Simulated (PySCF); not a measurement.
# Solver options tried on IO2⁻

Aim: find out which solver settings change the answer for IO2⁻.

The runs use PySCF 2.14.0; each script names its method and basis.

1 further run of the same task is left out (it didn't finish). Runs told in other sessions of the task aren't counted.

### 1 The system as given

IO2⁻: 3 atoms, charge -1, spin multiplicity 1.

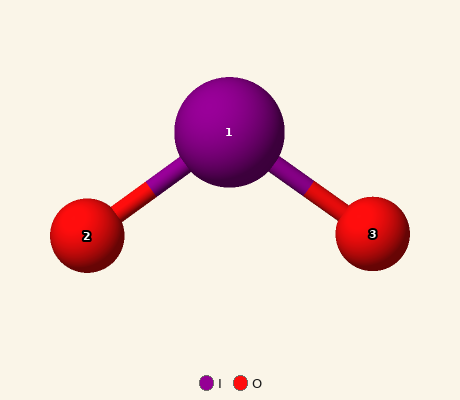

As it starts; iodine purple, oxygen red; atoms are numbered from 1 in the order of the file.

Coordinates:

```xyz
3
charge -1, multiplicity 1
I     0.0000    0.0000   -0.2163
O     1.5030    0.0000    0.8632
O    -1.5030    0.0000    0.8632
```

### 2 The run that the others are compared with

File input.py:

```python
from pyscf import gto, scf
from pyscf.hessian import thermo

mol = gto.M(
    atom='I 0 0 -0.2163; O 1.503 0 0.8632; O -1.503 0 0.8632',
    basis='sto-3g',
    charge=-1,
    spin=0,
    verbose=4,
)
mf = scf.UHF(mol)
mf.kernel()
hess = mf.Hessian().kernel()
print('wavenumber (cm^-1) =', thermo.harmonic_analysis(mol, hess)['freq_wavenumber'].round(1))
mf.dip_moment()
print('orbital energies (hartree):', [e[max(0, n-3):n+3].round(4) for e, n in zip(mf.mo_energy, mol.nelec)])
```

Run with:

```
> OMP_NUM_THREADS=1 python input.py
```

The log of this run is left out.

Base result: E(SCF) = -6997.921957 Eh, 11 cycles.

No relativity is included for the heavy element. The dipole of an ion depends on the origin.

### 3 Point-group symmetry on

Variant 1 changes point-group symmetry: off → on.

input.py, as its differences from that of step 2:

```diff
@@ -8,2 +8,3 @@
     spin=0,
+    symmetry=True,
     verbose=4,
```

Run with:

```
> OMP_NUM_THREADS=1 python input.py
```

Standard output, shortened:

```text
[lines on the frontier levels of each cycle are left out]
PySCF version 2.14.0

[INPUT] verbose = 4
[INPUT] num. atoms = 3
[INPUT] num. electrons = 70
[INPUT] charge = -1
[INPUT] spin (= nelec alpha-beta = 2S) = 0
[INPUT] symmetry True subgroup None
[INPUT] Mole.unit = angstrom
[INPUT] Symbol           X                Y                Z      unit          X                Y                Z       unit  Magmom
[INPUT]  1 I      0.000000000000   0.000000000000  -0.216300000000 AA    0.000000000000   0.000000000000  -0.408747760743 Bohr   0.0
[INPUT]  2 O      1.503000000000   0.000000000000   0.863200000000 AA    2.840258365221   0.000000000000   1.631211590725 Bohr   0.0
[INPUT]  3 O     -1.503000000000   0.000000000000   0.863200000000 AA   -2.840258365221   0.000000000000   1.631211590725 Bohr   0.0

nuclear repulsion = 253.76517609651
point group symmetry = C2v
symmetry origin: [0.         0.         0.06428629]
symmetry axis x: [-0.  1. -0.]
symmetry axis y: [1. 0. 0.]
symmetry axis z: [ 0.  0. -1.]
num. orbitals of irrep A1 = 17
num. orbitals of irrep A2 = 3
num. orbitals of irrep B1 = 7
num. orbitals of irrep B2 = 10
number of shells = 17
number of NR pGTOs = 111
number of NR cGTOs = 37
basis = sto-3g
ecp = {}

******** <class 'pyscf.scf.uhf_symm.SymAdaptedUHF'> ********
method = SymAdaptedUHF
initial guess = minao
damping factor = 0
level_shift factor = 0
DIIS = <class 'pyscf.scf.diis.CDIIS'>
diis_start_cycle = 1
diis_space = 8
diis_damp = 0
SCF conv_tol = 1e-09
SCF conv_tol_grad = None
SCF max_cycles = 50
direct_scf = True
direct_scf_tol = 1e-13
number electrons alpha = 35  beta = 35
Freeze 0 electrons in irreps []
    70 free electrons in irreps A1 A2 B1 B2
Set gradient conv threshold to 3.16228e-05
init E= -6975.79724764294
cycle= 1 E= -6997.76164609332  delta_E=  -22  |g|= 0.338  |ddm|= 2.16
cycle= 2 E= -6997.90874786499  delta_E= -0.147  |g|= 0.0733  |ddm|= 0.845
cycle= 3 E= -6997.91997419248  delta_E= -0.0112  |g|= 0.029  |ddm|= 0.219
cycle= 4 E= -6997.92194359452  delta_E= -0.00197  |g|= 0.00192  |ddm|= 0.14
cycle= 5 E= -6997.92195096712  delta_E= -7.37e-06  |g|= 0.00107  |ddm|= 0.00624
cycle= 6 E= -6997.9219561837  delta_E= -5.22e-06  |g|= 0.000399  |ddm|= 0.00742
cycle= 7 E= -6997.92195691495  delta_E= -7.31e-07  |g|= 0.000111  |ddm|= 0.00363
cycle= 8 E= -6997.92195695796  delta_E= -4.3e-08  |g|= 6.62e-05  |ddm|= 0.000614
cycle= 9 E= -6997.92195698271  delta_E= -2.48e-08  |g|= 2.14e-05  |ddm|= 0.000702
cycle= 10 E= -6997.92195698489  delta_E= -2.18e-09  |g|= 5.6e-06  |ddm|= 0.00022
cycle= 11 E= -6997.92195698499  delta_E= -9.55e-11  |g|= 3.92e-06  |ddm|= 3.16e-05
Extra cycle  E= -6997.92195698504  delta_E= -5.46e-11  |g|= 3.56e-06  |ddm|= 1.03e-05
converged SCF energy = -6997.92195698504  <S^2> = 6.136311e-09  2S+1 = 1
wavenumber (cm^-1) = [  0. +257.3j 869.6  +0.j  959.8  +0.j ]

WARN: System has nonzero charge -1; the dipole moment is origin-dependent.
Location of origin: [0. 0. 0.]

Dipole moment(X, Y, Z, Debye): -0.00000, -0.00000, -3.81807
orbital energies (hartree): [array([0.0408, 0.0606, 0.0922, 0.7284, 0.759 ]), array([0.0408, 0.0606, 0.0922, 0.7284, 0.759 ])]
```

Run time: 17 s. Hardware: 1 thread of Arm Neoverse N1, shared host; peak memory 0.14 GiB.

This run: E(SCF) = -6997.921957 Eh (no change), 11 cycles.

### 4 Initial guess mod_huckel

Variant 2 changes initial guess: minao → mod_huckel.

input.py, as its differences from that of step 2:

```diff
@@ -11,2 +11,3 @@
 mf = scf.UHF(mol)
+mf.init_guess = 'mod_huckel'
 mf.kernel()
```

Run with:

```
> OMP_NUM_THREADS=1 python input.py
```

Standard output:

```text
[... 7 set-up lines left out, the same as in an earlier log ...]
[INPUT] symmetry False subgroup None
[... 13 set-up lines left out, the same as in an earlier log ...]
******** <class 'pyscf.scf.uhf.UHF'> ********
method = UHF
initial guess = mod_huckel
[... 13 set-up lines left out, the same as in an earlier log ...]
Initial guess from on-the-fly Huckel, doi:10.1021/acs.jctc.8b01089,
employing the updated GWH rule from doi:10.1021/ja00480a005.
Spherically averaged atomic HF for {'I', 'O'}
[... 1 set-up line left out, the same as in an earlier log ...]
******** <class 'pyscf.scf.atom_hf.AtomSphAverageRHF'> ********
method = AtomSphAverageRHF
[... 12 set-up lines left out, the same as in an earlier log ...]
atom = I
[... 1 set-up line left out, the same as in an earlier log ...]
Initial guess from minao.
init E= -6828.31459046605
cycle= 1 E= -6850.5214803632  delta_E= -22.2  |g|=    0  |ddm|= 0.415
cycle= 2 E= -6850.52188569597  delta_E= -0.000405  |g|=    0  |ddm|= 0.0105
cycle= 3 E= -6850.52188576026  delta_E= -6.43e-08  |g|=    0  |ddm|= 0.000132
cycle= 4 E= -6850.52188576026  delta_E= 1.82e-12  |g|=    0  |ddm|= 2.72e-07
Extra cycle  E= -6850.52188576025  delta_E= 3.64e-12  |g|=    0  |ddm|= 3.5e-11
Atomic HF for atom  I  converged. SCF energy = -6850.52188576025

******** <class 'pyscf.scf.atom_hf.AtomSphAverageRHF'> ********
method = AtomSphAverageRHF
initial guess = minao
damping factor = 0
level_shift factor = 0
DIIS = <class 'pyscf.scf.diis.CDIIS'>
diis_start_cycle = 1
diis_space = 8
diis_damp = 0
SCF conv_tol = 1e-09
SCF conv_tol_grad = None
SCF max_cycles = 50
direct_scf = True
direct_scf_tol = 1e-13
atom = O
Set gradient conv threshold to 3.16228e-05
Initial guess from minao.
init E= -73.1764948007123
cycle= 1 E= -73.2331923193787  delta_E= -0.0567  |g|=    0  |ddm|= 0.0752
cycle= 2 E= -73.2331923193787  delta_E=    0  |g|=    0  |ddm|= 9.42e-16
Extra cycle  E= -73.2331923193787  delta_E=    0  |g|=    0  |ddm|=    0
Atomic HF for atom  O  converged. SCF energy = -73.2331923193787

[... the frontier-level lines of each cycle are left out ...]
init E= -6997.07230569425
cycle= 1 E= -6997.90932513335  delta_E= -0.837  |g|= 0.0942  |ddm|= 2.02
cycle= 2 E= -6997.92013851441  delta_E= -0.0108  |g|= 0.0289  |ddm|= 0.194
cycle= 3 E= -6997.92160714815  delta_E= -0.00147  |g|= 0.0106  |ddm|= 0.0796
cycle= 4 E= -6997.92185094522  delta_E= -0.000244  |g|= 0.00417  |ddm|= 0.039
cycle= 5 E= -6997.92192012921  delta_E= -6.92e-05  |g|= 0.0024  |ddm|= 0.0239
cycle= 6 E= -6997.92195180197  delta_E= -3.17e-05  |g|= 0.000969  |ddm|= 0.0228
cycle= 7 E= -6997.92195658952  delta_E= -4.79e-06  |g|= 0.000171  |ddm|= 0.0118
cycle= 8 E= -6997.92195669503  delta_E= -1.06e-07  |g|= 0.000137  |ddm|= 0.00084
cycle= 9 E= -6997.92195686253  delta_E= -1.67e-07  |g|= 8.98e-05  |ddm|= 0.00145
cycle= 10 E= -6997.92195698267  delta_E= -1.2e-07  |g|= 1.69e-05  |ddm|= 0.00235
cycle= 11 E= -6997.92195698489  delta_E= -2.22e-09  |g|= 7.78e-06  |ddm|= 0.0003
cycle= 12 E= -6997.92195698519  delta_E= -2.95e-10  |g|= 2.76e-06  |ddm|= 5.77e-05
Extra cycle  E= -6997.92195698521  delta_E= -2.36e-11  |g|= 1.95e-06  |ddm|= 7.44e-06
converged SCF energy = -6997.92195698521  <S^2> = 4.0294879e-11  2S+1 = 1
wavenumber (cm^-1) = [  0. +257.3j 869.6  +0.j  959.8  +0.j ]

WARN: System has nonzero charge -1; the dipole moment is origin-dependent.
Location of origin: [0. 0. 0.]

Dipole moment(X, Y, Z, Debye): -0.00000,  0.00000, -3.81807
orbital energies (hartree): [array([0.0408, 0.0606, 0.0922, 0.7284, 0.759 ]), array([0.0408, 0.0606, 0.0922, 0.7284, 0.759 ])]
```

Run time: 17 s. Hardware: 1 thread of Arm Neoverse N1, shared host.

Outcome: E(SCF) = -6997.921957 Eh (no change), 12 cycles.

### 5 DIIS space off

Variant 3 changes DIIS space: default → off.

input.py, as its differences from that of step 2:

```diff
@@ -11,2 +11,3 @@
 mf = scf.UHF(mol)
+mf.diis = False
 mf.kernel()
```

Run with:

```
> OMP_NUM_THREADS=1 python input.py
```

Standard output:

```text
[... 26 set-up lines left out, the same as in an earlier log ...]
DIIS disabled
[... 7 set-up lines left out, the same as in an earlier log ...]
init E= -6975.79724764294
[... the frontier-level lines of each cycle are left out ...]
cycle= 1 E= -6997.76164609333  delta_E=  -22  |g|= 0.338  |ddm|= 2.16
cycle= 2 E= -6997.90874786498  delta_E= -0.147  |g|= 0.0733  |ddm|= 0.845
cycle= 3 E= -6997.91980333178  delta_E= -0.0111  |g|= 0.0302  |ddm|= 0.214
cycle= 4 E= -6997.92163802066  delta_E= -0.00183  |g|= 0.0117  |ddm|= 0.0886
cycle= 5 E= -6997.92190637491  delta_E= -0.000268  |g|= 0.00449  |ddm|= 0.0339
cycle= 6 E= -6997.92194608332  delta_E= -3.97e-05  |g|= 0.00187  |ddm|= 0.0129
cycle= 7 E= -6997.92195321797  delta_E= -7.13e-06  |g|= 0.000949  |ddm|= 0.00531
cycle= 8 E= -6997.92195518457  delta_E= -1.97e-06  |g|= 0.000603  |ddm|= 0.00264
cycle= 9 E= -6997.92195601064  delta_E= -8.26e-07  |g|= 0.000429  |ddm|= 0.00165
cycle= 10 E= -6997.92195643542  delta_E= -4.25e-07  |g|= 0.000318  |ddm|= 0.00117
cycle= 11 E= -6997.92195666913  delta_E= -2.34e-07  |g|= 0.000239  |ddm|= 0.000864
cycle= 12 E= -6997.92195680094  delta_E= -1.32e-07  |g|= 0.000181  |ddm|= 0.000651
cycle= 13 E= -6997.92195687642  delta_E= -7.55e-08  |g|= 0.000138  |ddm|= 0.000495
cycle= 14 E= -6997.92195692014  delta_E= -4.37e-08  |g|= 0.000106  |ddm|= 0.000379
cycle= 15 E= -6997.92195694581  delta_E= -2.57e-08  |g|= 8.18e-05  |ddm|= 0.000292
cycle= 16 E= -6997.92195696104  delta_E= -1.52e-08  |g|= 6.35e-05  |ddm|= 0.000226
cycle= 17 E= -6997.9219569702  delta_E= -9.16e-09  |g|= 4.96e-05  |ddm|= 0.000176
cycle= 18 E= -6997.9219569758  delta_E= -5.59e-09  |g|= 3.9e-05  |ddm|= 0.000138
cycle= 19 E= -6997.92195697924  delta_E= -3.44e-09  |g|= 3.08e-05  |ddm|= 0.000109
cycle= 20 E= -6997.92195698137  delta_E= -2.13e-09  |g|= 2.44e-05  |ddm|= 8.62e-05
cycle= 21 E= -6997.92195698273  delta_E= -1.36e-09  |g|= 1.95e-05  |ddm|= 6.86e-05
cycle= 22 E= -6997.92195698358  delta_E= -8.53e-10  |g|= 1.56e-05  |ddm|= 5.48e-05
Extra cycle  E= -6997.92195698412  delta_E= -5.42e-10  |g|= 1.26e-05  |ddm|= 4.4e-05
converged SCF energy = -6997.92195698412  <S^2> = 1.6699481e-08  2S+1 = 1
wavenumber (cm^-1) = [  0. +257.3j 869.6  +0.j  959.8  +0.j ]

WARN: System has nonzero charge -1; the dipole moment is origin-dependent.
Location of origin: [0. 0. 0.]

Dipole moment(X, Y, Z, Debye):  0.00000,  0.00000, -3.81807
orbital energies (hartree): [array([0.0408, 0.0606, 0.0922, 0.7284, 0.759 ]), array([0.0408, 0.0606, 0.0922, 0.7284, 0.759 ])]
```

Run time: 17 s. Hardware: 1 thread of Arm Neoverse N1, shared host.

Result: E(SCF) = -6997.921957 Eh (no change), 22 cycles.

### 6 Comparison

| run | E(SCF) (hartree) | from base (eV) | cycles | gap (eV) |
| --- | --- | --- | --- | --- |
| base | -6997.921957 | 0 | 11 | 17.31 |
| point-group symmetry on | -6997.921957 | 0.0000 | 11 | 17.31 |
| initial guess mod_huckel | -6997.921957 | 0.0000 | 12 | 17.31 |
| DIIS space off | -6997.921957 | 0.0000 | 22 | 17.31 |

Wall time on 1 thread of Arm Neoverse N1, shared host, start-up included: base 17 s; point-group symmetry on 17 s; initial guess mod_huckel 17 s; DIIS space off 17 s.

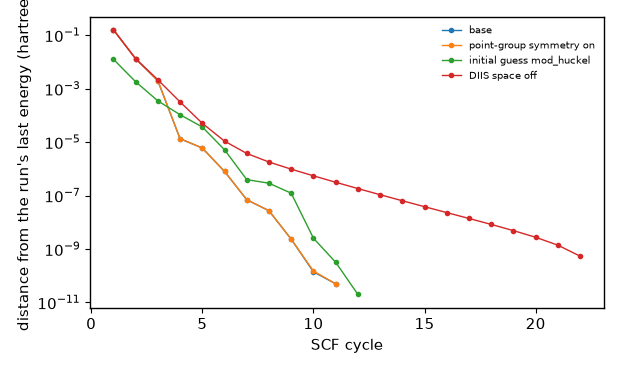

Convergence of the SCF energy, run by run.

What this shows: The highest filled level of this anion is positive: the basis lacks diffuse functions or the electron is not bound, so these numbers hang on the basis. No change of the SCF energy comes from point-group symmetry on or initial guess mod_huckel or DIIS space off. The base needs 11 cycles and the run with DIIS space off needs 22.
